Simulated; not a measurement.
## Ti5Si: single-point calculation

The run: single-point calculation of Ti5Si (R32, 6 atoms in the cell). Method and program: DFT PBE, scalar-relativistic, plane waves, PAW, no spin polarisation.

The structure derives from a Materials Project entry. Figures and captions count atoms from 1; the log counts them from 0 in places.

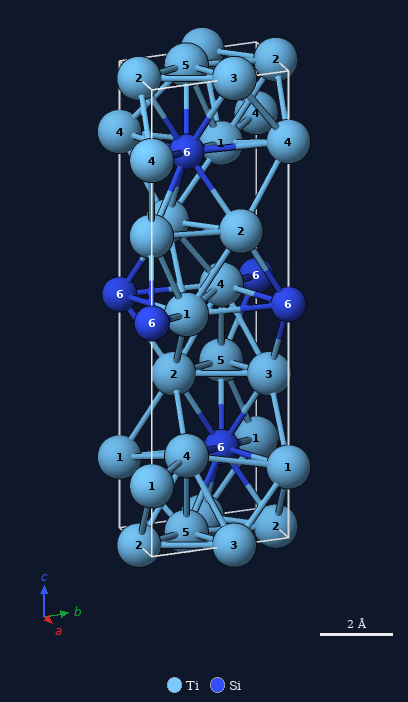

The structure (ball-and-stick view of the cell 3 times as large as that of the calculation, set on its symmetry axes, seen slightly off an axis; atoms are numbered from 1 in the order of the input). An atom can appear more than once, as a periodic image. Near neighbours in the periodic cell (some may lie outside the picture): Ti has 3 Si at 2.92 Å and 9 Ti at 2.84 to 2.94 Å; Ti has 2 Si at 2.71 Å and 8 Ti at 2.68 to 2.88 Å; Si has 12 Ti at 2.71 to 2.92 Å.

Input
```yaml
crystal:
  lattice:
    - [2.5242456746, 1.4573739197, 4.4383588903]
    - [-2.5242456746, 1.4573739197, 4.4383588903]
    - [0.0, -2.9147478395, 4.4383588903]
  atoms:
    - { symbol: Ti, position: [0.1513621527, 0.1513621527, 0.1513621527] }
    - { symbol: Ti, position: [0.6045557548, 0.3954442452, 0.0] }
    - { symbol: Ti, position: [0.0, 0.6045557548, 0.3954442452] }
    - { symbol: Ti, position: [0.8486378473, 0.8486378473, 0.8486378473] }
    - { symbol: Ti, position: [0.3954442452, 0.0, 0.6045557548] }
    - { symbol: Si, position: [0.5, 0.5, 0.5] }
basis:
  ecutwfc: 420
kpoints:
  mp_grid: { grid: [12, 12, 12] }
hamiltonian:
  xc: pbe
scf:
  occupations: { method: gaussian, width: 0.15 }
output:
  forces: true
  stress: true
  eigenvalues: true
  write_density: true
  write_potential: true
  elf: true
  volumetric_format: npy
```

Command:
```bash
dft run input.yaml --threads 2 --pin off --max-ram 5120MiB --backend cpu --events-out ev --progress --plain --runs-dir out
```

The program's output
```
Engine: dft, x86_64-unknown-linux-gnu
Pseudopotentials: kind: paw
Pseudopotential: Ti, paw, valence charge 12, recommended cutoff 420 eV (normal), Ti.paw
Pseudopotential: Si, paw, valence charge 4, recommended cutoff 420 eV (normal), Si.paw
Functional definition: PBE
  parameter kappa = 0.804
  parameter beta = 0.06672455060314922
  exchange = pbe_x(kappa = kappa, mu = beta*pi^2/3)
  correlation = pbe_c(beta = beta)
Crystal: 6 atoms, lattice volume = 97.966 Å³
Basis set: ecut = 420 eV, 1911 PW (Γ), exchange–correlation on 72×72×72 points (8 copies of the dense FFT grid, shifted against one another)
Bands: 39, of which v1, the nominal top of the filled ones, is band 32 counted from 1 (31 counted from 0)
Symmetry: 6 space group operations
Space group: R32 (ITA 155), of the structure as read, at distance tolerance 4.6e-5 Å
k-points: 189 of 1728 (time reversal used)
Non-local potential: Ti, projectors of the file, l = 0: 3, l = 1: 2, l = 2: 3, l = 3: 1
Non-local potential: Si, projectors of the file, l = 0: 2, l = 1: 2, l = 2: 2
PAW form: soft (Blöchl's): semilocal exchange-correlation on the pseudo side does not see the compensation charge
PAW one-centre angular grid: Ti, 590 points (default); XC on 64 Gauss nodes
PAW one-centre angular grid: Si, 110 points (default); XC on 64 Gauss nodes
Initial density: superposition of atomic densities (neutral atoms: chi_scale 0, normalization atom), corrected by the library's trained network
Initial wavefunctions: pseudopotential atomic-orbital guess
Functional: x = pbe(κ = 0.804, μ = 0.2195149727645171), c = pbe(β = 0.06672455060314922)
SCF iter   1: F=—  HF=-13135.961786 eV  |F-HF|=—  |Δ(HF+E_count)|=         —  Δρ=7.41e-3  dr2=7.82e-2  ethr=1.77e-3  ⟨swp⟩=6.8  Hψ=30473  notcnv=0
preconditioner: auto → Kerker (q_TF=auto, 2.541 Å⁻¹)  [metal: Δε(μ)=0.005 eV  Ē_g=3.329 eV  σ=0.150 eV  W_gap=0.02  n_scr=26 (ndim 8)  ℏωp=18.4 eV  f_vac=0.000  D(μ)=5.08/eV (n_scr^D=58)]
SCF iter   2: F=—  HF=-13135.948494 eV  |F-HF|=—  |Δ(HF+E_count)|=   1.33e-2  Δρ=4.06e-3  dr2=2.63e-2  ethr=1.22e-4  ⟨swp⟩=1.1  Hψ=8897  notcnv=0
SCF iter   3: F=—  HF=-13135.942136 eV  |F-HF|=—  |Δ(HF+E_count)|=   6.36e-3  Δρ=6.24e-4  dr2=5.31e-4  ethr=4.11e-5  ⟨swp⟩=2.0  Hψ=9318  notcnv=0
SCF iter   4: F=—  HF=-13135.942007 eV  |F-HF|=—  |Δ(HF+E_count)|=   1.29e-4  Δρ=1.26e-4  dr2=1.96e-5  ethr=8.30e-7  ⟨swp⟩=2.0  Hψ=9333  notcnv=0
SCF iter   5: F=—  HF=-13135.941998 eV  |F-HF|=—  |Δ(HF+E_count)|=   8.54e-6  Δρ=3.48e-5  dr2=1.26e-6  ethr=3.06e-8  ⟨swp⟩=2.4  Hψ=12124  notcnv=0
SCF iter   6: F=—  HF=-13135.941998 eV  |F-HF|=—  |Δ(HF+E_count)|=   7.72e-8  Δρ=9.97e-6  dr2=1.05e-7  ethr=1.56e-10  ⟨swp⟩=12.5  Hψ=47248  notcnv=0
SCF iter   7: F=-13135.941998 eV  HF=-13135.941998 eV  |F-HF|=3.16e-9  |Δ(HF+E_count)|=   1.61e-8  Δρ=2.60e-6  dr2=6.14e-9  ethr=1.56e-10  ⟨swp⟩=7.0  Hψ=37457  notcnv=0
SCF 1 converged in 7 iterations: F = -13135.941998 eV  dr2 = 6.14e-9
  greatest PAW one-centre occupation: 0.999 electrons in one spin orbital (limit 2), on the Ti atom at site 3 (counted from 0), in its partial waves of l = 0
SCF converged after 7 iterations
Free energy (F): -13135.941998 eV
Harris-Foulkes:  -13135.941998 eV  (|F-HF|=3.16e-9)
Internal energy: -13135.880497 eV  (E = F + TS)
E sigma→0 (E₀):  -13135.911248 eV
Entropy (-TS):   -0.061501 eV (-10.250 meV/atom)
Fermi energy:    13.313731 eV
--- Per-component energies (eV) ---
  E_band       = -753.946618
  E_kinetic    = 1407.648842
  E_local      = -4326.539912  (includes V_loc(G=0)·N_el)
  E_nonlocal   = 65.940249
  E_hartree    = 1808.630346
  E_xc         = -544.998725
  E_vxc        = -659.879779  (∫ρ·V_xc dr)
  E_paw        = -5751.639143  (= ΣΔE_a)
  E_vpaw       = -858.372927  (= ΣTr[D̂ρ^β])
  E_aug_tail   = 0.000607  (compensation charges beyond the density's cutoff)
  E_ewald      = -5794.922760
  E_smearing   = -0.061501  (= −TS)
  E_closure    = 0.000000  (closes the sum)
  Σ components = -13135.941998   (vs F -13135.941998, Δ=0.00e0)
--- Forces (eV/Å), atoms counted from 1 ---
  atom   1  Ti     0.00000000     0.00000000    -0.01650945
  atom   2  Ti    -0.00045060     0.00000000     0.00000000
  atom   3  Ti     0.00022530    -0.00039023    -0.00000000
  atom   4  Ti     0.00000000    -0.00000000     0.01650945
  atom   5  Ti     0.00022530     0.00039023     0.00000000
  atom   6  Si     0.00000000     0.00000000     0.00000000
  max |Σ_I F_I| component: 1.39e-17 eV/Å
--- Stress (GPa, compression-positive) ---
        0.009846       0.000000       0.000000
        0.000000       0.009846       0.000000
        0.000000       0.000000       0.009134
  P = ⅓ Tr σ = 0.0096 GPa (0.096 kbar)
--- Band table (eV; the first three rows and the last of 189) ---
  k-point 0: bands = ["-43.4181", "-43.3449", "-43.2041", "-43.0697", "-43.0697", "-19.9204", "-19.8241", "-19.7825", "-19.7825", "-19.7242", "-19.7048", "-19.7048", "-19.5182", "-19.5182", "-19.3187", "-19.3187", "-19.2766", "-19.2611", "-19.0101", "-19.0101", "4.3604", "9.6779", "10.6318", "10.6318", "11.5326", "11.5634", "12.2311", "12.2311", "12.4175", "12.4175", "12.5791", "13.2061", "13.2702", "13.2702", "14.3729", "14.3729", "14.7268", "14.7881", "15.0633"]
  k-point 1: bands = ["-43.4165", "-43.3457", "-43.2025", "-43.0720", "-43.0697", "-19.9181", "-19.8254", "-19.7901", "-19.7780", "-19.7478", "-19.6883", "-19.6740", "-19.5204", "-19.5128", "-19.3336", "-19.3178", "-19.2768", "-19.2599", "-19.0200", "-19.0129", "4.4071", "9.6124", "10.5746", "10.6578", "11.4174", "11.7339", "12.1105", "12.1834", "12.3238", "12.4655", "12.6437", "13.2171", "13.2821", "13.3575", "14.3097", "14.3896", "14.7546", "14.8410", "14.9650"]
  k-point 2: bands = ["-43.4122", "-43.3482", "-43.1980", "-43.0785", "-43.0698", "-19.9126", "-19.8254", "-19.7998", "-19.7762", "-19.7639", "-19.6498", "-19.6321", "-19.5260", "-19.4997", "-19.3608", "-19.3237", "-19.2786", "-19.2622", "-19.0479", "-19.0204", "4.5404", "9.4105", "10.5912", "10.6656", "11.2143", "11.7876", "12.0665", "12.0943", "12.2018", "12.4975", "12.7468", "13.1719", "13.4243", "13.4926", "14.2421", "14.4066", "14.6834", "14.8107", "15.0187"]
  k-point 188: bands = ["-43.3979", "-43.3455", "-43.2243", "-43.0698", "-43.0698", "-19.8896", "-19.8293", "-19.8293", "-19.7069", "-19.6212", "-19.6212", "-19.6148", "-19.5337", "-19.5337", "-19.4724", "-19.3388", "-19.3315", "-19.3315", "-19.0170", "-19.0170", "5.2965", "8.3237", "10.0618", "10.0618", "11.3167", "11.5475", "11.8822", "11.8822", "12.4978", "12.7316", "12.7316", "13.1560", "13.5723", "13.5723", "14.1832", "14.6021", "14.6021", "14.9175", "14.9175"]
```

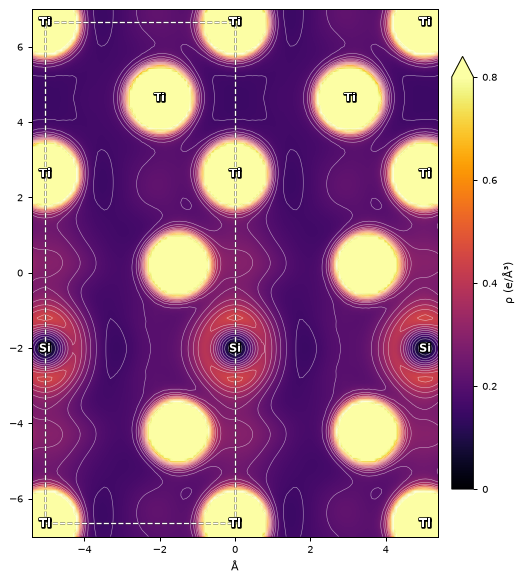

Valence charge density (pseudo) on the (010) plane of the conventional cell. The section cuts through Ti and Si sites. Ti–Ti (2.84 Å): ρ at the midpoint is about 0.18 e/Å³. Away from the nuclei the density in this plane falls to 0.15 e/Å³ at its lowest. Core electrons are frozen (PAW), so the fields are smoothed inside the atomic spheres.

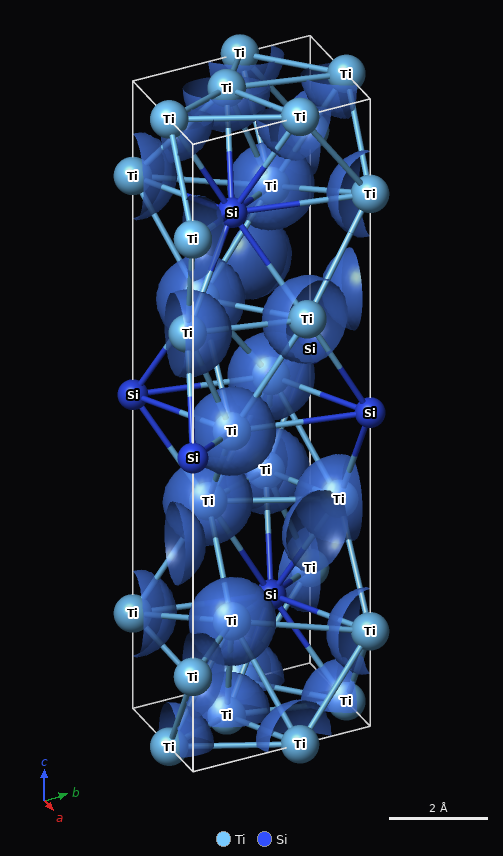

Isosurface of the valence electron density at 0.6 e/Å³ (blue), seen slightly off an axis. Sticks mark near contacts. The outline is the cell set on symmetry axes. At this value the density breaks into separate islands; it holds about 70 % of the electrons treated as valence (semicore included). It is pinched off along the Ti–Ti (2.68 Å), Ti–Si (2.71 Å), Ti–Ti (2.84 Å) and Ti–Si (2.92 Å) contacts. On the grid the lowest density along these lines, outside the cores, is 0.24 e/Å³ (Ti–Ti, 2.68 Å), 0.26 e/Å³ (Ti–Si, 2.71 Å), 0.18 e/Å³ (Ti–Ti, 2.84 Å) and 0.19 e/Å³ (Ti–Si, 2.92 Å).

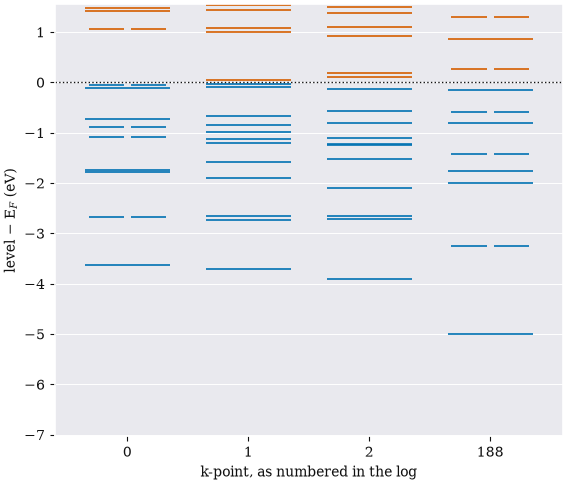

Kohn–Sham levels near the Fermi level (dotted) at the few k-points that the log prints; levels within 0.02 eV of each other stand side by side. The system is metallic on the full mesh.

Key numbers

- outcome: converged
- space group (tolerance 0.01 Å): R32 (155)
- electrons treated: 64
- free energy: −13135.9420 eV
- Fermi energy: 13.314 eV
- gap on the k-point mesh: none (metallic)
- pressure: 0.01 GPa
- largest force (length of the vector): 0.017 eV/Å
- hardware: 2 threads of Intel Xeon @ 2.50GHz (Skylake/Cascade Lake), 189 GiB of memory available, shared host
- wall time: 89 s (CPU time 2.9 min)
- peak memory: 0.77 GiB
